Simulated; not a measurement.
**Phonon calculation of KF**

- system: KF (Fm-3m, 2 atoms in the cell)
- method: DFT, r2SCAN, PAW with the program's default frozen-core files, scalar-relativistic; harmonic phonons by finite displacements, no spin polarisation

The structure derives from an entry of the Crystallography Open Database. It belongs to a series of runs on one base structure; here: zone-centre phonons by PAW.

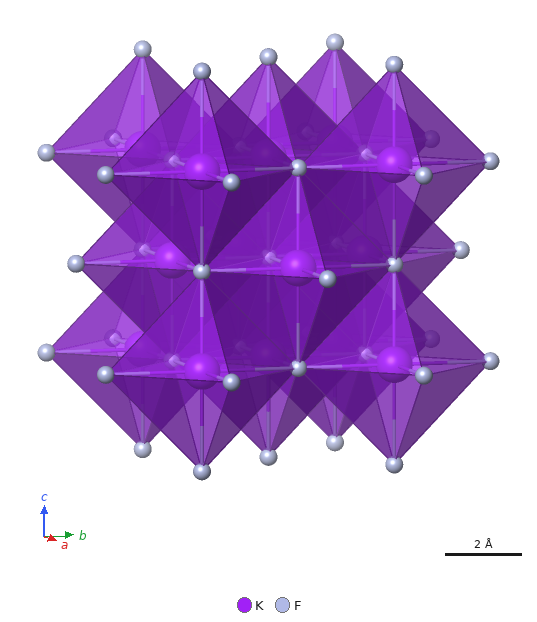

Figure 1. The input geometry (polyhedral view of the cell 4 times as large as that of the calculation, set on its symmetry axes, seen slightly off an axis; polyhedra are completed across the faces of the cell).

## Input file
```yaml
crystal:
  lattice:
    - [2.65879514957, 2.65879514957, 0.0]
    - [-2.65879514957, 2.65879514957, 0.0]
    - [0.0, 2.65879514957, 2.65879514957]
  atoms:
    - { symbol: K, position: [0.0, 0.0, 0.0] }
    - { symbol: F, position: [0.5, 0.5, 0.0] }
kpoints:
  mp_grid: { grid: [8, 8, 8] }
scf:
  occupations: { method: fixed }
hamiltonian:
  xc: r2scan
  pseudopotentials: { kind: paw }
phonons:
  supercell: [1, 1, 1]
```

Command:
```bash
dft run input.yaml --threads 1 --pin off --max-ram 3072MiB --backend cpu --events-out ev --progress --plain --runs-dir out
```

## The program's output
```
Engine: dft, aarch64-unknown-linux-gnu
Pseudopotentials: kind: paw
Pseudopotential: K, paw, valence charge 9, recommended cutoff 500 eV (meta_gga), K.paw
Pseudopotential: F, paw, valence charge 7, recommended cutoff 500 eV (meta_gga), F.paw
Functional definition: r2SCAN
  parameter k0 = 0.174
  parameter k1 = 0.065
  parameter a1 = 4.9479
  exchange = r2scan_x(k0 = k0, k1 = k1, a1 = a1)
  correlation = r2scan_c
Crystal: 2 atoms, lattice volume = 37.591 Å³
Basis set: ecut = 500 eV, 941 PW (Γ), exchange–correlation on 270×270×270 points (729 copies of the dense FFT grid, shifted against one another)
Bands: 12, of which v1, the nominal top of the filled ones, is band 8 counted from 1 (7 counted from 0)
Symmetry: 48 space group operations
k-points: 29 of 512
Non-local potential: K, projectors of the file, l = 0: 3, l = 1: 2, l = 2: 2
Non-local potential: F, projectors of the file, l = 0: 2, l = 1: 2, l = 2: 1
PAW form: soft (Blöchl's): semilocal exchange-correlation on the pseudo side does not see the compensation charge
PAW frozen core: K, regenerated for the run's functional (the file was generated under x = pbe(κ = 0.804, μ = 0.2195149727645171), c = pbe(β = 0.06672455060314922))
PAW frozen core: F, regenerated for the run's functional (the file was generated under x = pbe(κ = 0.804, μ = 0.2195149727645171), c = pbe(β = 0.06672455060314922))
PAW one-centre angular grid: K, 302 points (default); XC on 160 Gauss nodes
PAW one-centre angular grid: F, 302 points (default); XC on 160 Gauss nodes
Initial density: superposition of atomic densities (neutral atoms: chi_scale 0, normalization atom), corrected by the library's trained network
Initial wavefunctions: pseudopotential atomic-orbital guess
Functional: x = r2scan, c = r2scan; τ floored in thin density (d = 2e-4 eV/Å³)
SCF iter   1: F=—  HF=-2355.152273 eV  |F-HF|=—  |Δ(HF+E_count)|=         —  Δρ=7.43e-3  dr2=1.92e-2  dr2_τ=2.75e-2  ethr=1.77e-3  ⟨swp⟩=4.2  Hψ=1887  notcnv=0  defer=46
preconditioner: auto → none  [insulator: Δε(μ)=7.221 eV  Ē_g=18.841 eV  n_scr=14 (ndim 8)  ℏωp=22.7 eV  f_vac=0.128  ε∞_Penn≈2.4]
SCF iter   2: F=—  HF=-2355.192595 eV  |F-HF|=—  |Δ(HF+E_count)|=   4.03e-2  Δρ=5.29e-3  dr2=3.80e-3  dr2_τ=8.71e-4  ethr=1.20e-4  ⟨swp⟩=3.0  Hψ=889  notcnv=0  defer=54
SCF iter   3: F=—  HF=-2355.191702 eV  |F-HF|=—  |Δ(HF+E_count)|=   8.93e-4  Δρ=1.52e-3  dr2=3.11e-4  dr2_τ=5.98e-5  ethr=2.37e-5  ⟨swp⟩=2.0  Hψ=611  notcnv=0  defer=55
SCF iter   4: F=—  HF=-2355.191673 eV  |F-HF|=—  |Δ(HF+E_count)|=   2.93e-5  Δρ=2.21e-4  dr2=4.14e-6  dr2_τ=1.95e-6  ethr=1.94e-6  ⟨swp⟩=3.0  Hψ=554  notcnv=0  defer=56
SCF iter   5: F=—  HF=-2355.191674 eV  |F-HF|=—  |Δ(HF+E_count)|=   5.26e-7  Δρ=3.08e-5  dr2=1.24e-7  dr2_τ=4.01e-8  ethr=2.59e-8  ⟨swp⟩=2.3  Hψ=570  notcnv=0
SCF iter   6: F=—  HF=-2355.191674 eV  |F-HF|=—  |Δ(HF+E_count)|=   8.57e-7  Δρ=5.48e-6  dr2=4.52e-9  dr2_τ=1.16e-9  ethr=7.75e-10  ⟨swp⟩=2.5  Hψ=560  notcnv=0
SCF iter   7: F=-2355.191674 eV  HF=-2355.191674 eV  |F-HF|=1.91e-11  |Δ(HF+E_count)|=   5.95e-9  Δρ=2.72e-7  dr2=1.25e-11  dr2_τ=4.96e-12  ethr=1.00e-12  ⟨swp⟩=4.1  Hψ=2047  notcnv=0
SCF 1 converged in 7 iterations: F = -2355.191674 eV  dr2 = 1.25e-11
  greatest PAW one-centre occupation: 0.989 electrons in one spin orbital (limit 2), on the K atom at site 0 (counted from 0), in its partial waves of l = 0
Initial density: handed on by an earlier stage of this run
Initial wavefunctions: those handed on with the density
iter 1 solved again at ethr=1.00e-12 eV; its pass at ethr=3.10e-3 eV (dr2=1.31e-11 eV) is discarded
SCF iter   1: F=—  HF=-2355.191674 eV  |F-HF|=—  |Δ(HF+E_count)|=         —  Δρ=2.72e-7  dr2=1.25e-11  dr2_τ=4.96e-12  ethr=1.00e-12  ⟨swp⟩=1.0  Hψ=1855  notcnv=0
preconditioner: auto → none  [insulator: Δε(μ)=6.909 eV  Ē_g=18.640 eV  n_scr=14 (ndim 8)  ℏωp=22.7 eV  f_vac=0.133  ε∞_Penn≈2.5]
SCF iter   2: F=-2355.191674 eV  HF=-2355.191674 eV  |F-HF|=6.37e-12  |Δ(HF+E_count)|=  1.64e-11  Δρ=1.71e-7  dr2=3.95e-12  dr2_τ=1.43e-12  ethr=1.00e-12  ⟨swp⟩=4.0  Hψ=1006  notcnv=0
SCF 2 converged in 2 iterations: F = -2355.191674 eV  dr2 = 3.95e-12
Symmetry: 8 space group operations
k-points: 59 of 512 (time reversal used)
iter 1 solved again at ethr=1.18e-8 eV; its pass at ethr=3.10e-3 eV (dr2=1.89e-6 eV) is discarded
SCF iter   1: F=—  HF=-2355.191667 eV  |F-HF|=—  |Δ(HF+E_count)|=         —  Δρ=4.09e-5  dr2=5.71e-7  dr2_τ=6.94e-8  ethr=1.18e-8  ⟨swp⟩=3.3  Hψ=4564  notcnv=0  defer=115
SCF iter   2: F=—  HF=-2355.191669 eV  |F-HF|=—  |Δ(HF+E_count)|=   1.75e-6  Δρ=1.86e-5  dr2=7.98e-8  dr2_τ=7.81e-9  ethr=3.57e-9  ⟨swp⟩=2.0  Hψ=1121  notcnv=0  defer=115
SCF iter   3: F=—  HF=-2355.191669 eV  |F-HF|=—  |Δ(HF+E_count)|=   7.82e-8  Δρ=4.03e-6  dr2=2.82e-9  dr2_τ=4.04e-10  ethr=4.99e-10  ⟨swp⟩=2.0  Hψ=885  notcnv=0  defer=114
SCF iter   4: F=—  HF=-2355.191669 eV  |F-HF|=—  |Δ(HF+E_count)|=   5.91e-9  Δρ=7.20e-7  dr2=1.16e-10  dr2_τ=1.89e-11  ethr=1.76e-11  ⟨swp⟩=2.0  Hψ=1121  notcnv=0  defer=115
SCF iter   5: F=—  HF=-2355.191669 eV  |F-HF|=—  |Δ(HF+E_count)|=  2.34e-10  Δρ=3.50e-7  dr2=2.88e-11  dr2_τ=2.65e-12  ethr=1.00e-12  ⟨swp⟩=2.0  Hψ=1121  notcnv=0  defer=115
SCF iter   6: F=-2355.191669 eV  HF=-2355.191669 eV  |F-HF|=1.82e-12  |Δ(HF+E_count)|=  1.00e-11  Δρ=6.13e-8  dr2=5.15e-13  dr2_τ=2.26e-13  ethr=1.00e-12  ⟨swp⟩=4.1  Hψ=2776  notcnv=0
SCF 3 converged in 6 iterations: F = -2355.191669 eV  dr2 = 5.15e-13
iter 1 solved again at ethr=7.18e-9 eV; its pass at ethr=3.10e-3 eV (dr2=1.15e-6 eV) is discarded
SCF iter   1: F=—  HF=-2355.191667 eV  |F-HF|=—  |Δ(HF+E_count)|=         —  Δρ=4.09e-5  dr2=5.72e-7  dr2_τ=6.95e-8  ethr=7.18e-9  ⟨swp⟩=3.0  Hψ=4418  notcnv=0  defer=77
SCF iter   2: F=—  HF=-2355.191669 eV  |F-HF|=—  |Δ(HF+E_count)|=   1.75e-6  Δρ=1.85e-5  dr2=7.95e-8  dr2_τ=7.85e-9  ethr=3.58e-9  ⟨swp⟩=2.0  Hψ=1121  notcnv=0  defer=83
SCF iter   3: F=—  HF=-2355.191669 eV  |F-HF|=—  |Δ(HF+E_count)|=   7.85e-8  Δρ=4.01e-6  dr2=2.82e-9  dr2_τ=4.11e-10  ethr=4.97e-10  ⟨swp⟩=2.0  Hψ=885  notcnv=0  defer=84
SCF iter   4: F=—  HF=-2355.191669 eV  |F-HF|=—  |Δ(HF+E_count)|=   6.04e-9  Δρ=6.82e-7  dr2=1.05e-10  dr2_τ=1.79e-11  ethr=1.76e-11  ⟨swp⟩=2.0  Hψ=1121  notcnv=0  defer=84
SCF iter   5: F=—  HF=-2355.191669 eV  |F-HF|=—  |Δ(HF+E_count)|=  2.09e-10  Δρ=3.44e-7  dr2=2.78e-11  dr2_τ=2.56e-12  ethr=1.00e-12  ⟨swp⟩=6.0  Hψ=2975  notcnv=0
SCF iter   6: F=-2355.191669 eV  HF=-2355.191669 eV  |F-HF|=4.55e-13  |Δ(HF+E_count)|=  5.91e-12  Δρ=5.99e-8  dr2=4.79e-13  dr2_τ=2.18e-13  ethr=1.00e-12  ⟨swp⟩=4.1  Hψ=2735  notcnv=0
SCF 4 converged in 6 iterations: F = -2355.191669 eV  dr2 = 4.79e-13
SCF converged after 2 iterations
Free energy (F): -2355.191674 eV
Harris-Foulkes:  -2355.191674 eV  (|F-HF|=6.37e-12)
Internal energy: -2355.191674 eV  (E = F + TS)
E sigma→0 (E₀):  -2355.191674 eV
Fermi energy:    1.016913 eV
--- Per-component energies (eV) ---
  E_band       = -136.908035
  E_kinetic    = 463.808295
  E_local      = -1104.684199  (includes V_loc(G=0)·N_el)
  E_nonlocal   = 85.247015
  E_hartree    = 398.874956
  E_xc         = -214.610038
  E_vxc        = -304.753710  (∫ρ·V_xc dr)
  E_paw        = -990.687770  (= ΣΔE_a)
  E_vpaw       = -94.248405  (= ΣTr[D̂ρ^β])
  E_aug_tail   = 0.001028  (compensation charges beyond the density's cutoff)
  E_vtau       = 19.972063  (kinetic-family band-sum trace: ∫τ·v_τ [+ j·A + Jᵃ·Aᵃ] dr)
  E_ewald      = -992.913385
  E_core_change = -0.227577  (= ΣΔE_core)
  E_smearing   = -0.000000  (= −TS)
  E_closure    = 0.000000  (closes the sum)
  Σ components = -2355.191674   (vs F -2355.191674, Δ=0.00e0)
--- Forces (eV/Å), atoms counted from 1 ---
  atom   1  K     -0.00000000     0.00000000     0.00000000
  atom   2  F      0.00000000    -0.00000000     0.00000000
  max |Σ_I F_I| component: 2.10e-29 eV/Å
--- Band table (eV; the first three rows and the last of 29) ---
  k-point 0: bands = ["-25.9832", "-18.7801", "-8.4542", "-8.4542", "-8.4542", "1.0169", "1.0169", "1.0169", "7.9262", "12.5164", "12.5164", "12.5164"]
  k-point 1: bands = ["-25.9636", "-18.7963", "-8.4864", "-8.4864", "-8.4733", "0.7764", "0.9998", "0.9998", "8.4848", "11.8943", "12.9335", "12.9335"]
  k-point 2: bands = ["-25.9183", "-18.8184", "-8.6181", "-8.5645", "-8.5645", "0.5365", "0.9738", "0.9738", "9.7786", "10.8422", "14.0256", "14.0256"]
  k-point 28: bands = ["-25.8555", "-18.8320", "-8.8593", "-8.8593", "-8.5440", "0.6149", "0.8696", "0.8696", "11.4030", "11.4030", "13.2296", "15.4660"]
--- Phonons: 2 displaced members + reference (amplitude 0.0025 Å, Σ member SCF iterations 12) ---
  symmetry images taken by strict's conditions (phonons.symmetry_images: auto; settled by no image being taken that strict refuses)
  ASR residual: 7.438e-6 → 0.000e0 eV/Å²; symmetrization residual: 7.380e-6 eV/Å²
  largest component of a force at the reference: 2.1e-29 eV/Å
  ASR residual per site (eV/Å²): 6.17e-6 7.44e-6
  Γ frequencies (cm⁻¹): 0.00 0.00 0.00 193.65 193.65 193.65
  density of states and harmonic sums: on the 20×20×23 q-mesh, interpolated from the force constants of a 1×1×1 supercell (no non-analytic term)
  largest difference from the sums on the solved wave vectors: F 5.56e-1 eV, S 8.15e-4 and C_V 2.58e-4 eV/K
  zero-point energy: 0.048916 eV/cell   skipped modes (ω ≤ 0): 3   left out of the sums: 5.43e-5 of the cell's modes: C_V's classical limit lies that fraction below 3 k_B per atom; for a crystal, a wire or a layer, F and S can be off by more, and a phonons.interpolated_qmesh denser along its periods is the remedy for the sampling
```

## Key numbers

- outcome: converged
- space group (tolerance 0.01 Å): Fm-3m (225)
- electrons treated: 16
- free energy: −2355.1917 eV
- Fermi energy: 1.017 eV
- gap on the k-point mesh: 6.91 eV
- largest force (length of the vector): under 0.001 eV/Å
- hardware: 1 thread of Arm Neoverse V1, 24 GiB of memory available, shared host
- wall time: 48 s
- peak memory: 1.5 GiB
